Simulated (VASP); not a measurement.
# Where the states of Zn lie

Zinc (Zn) (space group P6₃/mmc, No. 194), a = 2.699 Å and c = 4.462 Å. Computed with r²SCAN in VASP (12 × 12 × 7 k-points). Zero is the Fermi level.

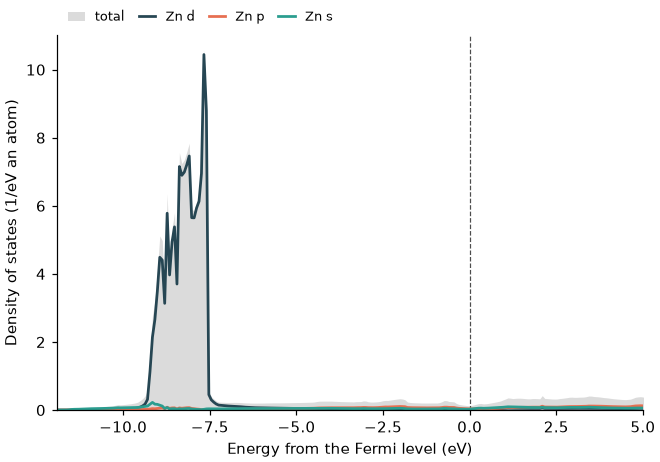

At the Fermi level there are 0.13 states per eV and atom. From about −11.4 eV up to zero the filled states follow one another without a break and hold 12 electrons an atom; taken together they are mostly Zn d (about 80 %). Of the uppermost eV alone Zn d makes up only about 15 %. The curves by orbital and the shares of the total count only what lies inside spheres round the atoms; the rest lies between them.

Measured cost: 1.7 min on 2 MPI ranks of Intel Xeon 6975P-C (Granite Rapids), shared host (VASP, SCF and DOS, r2SCAN, Zn, 2 atoms, k-mesh 12×12×7, cutoff 400 eV).
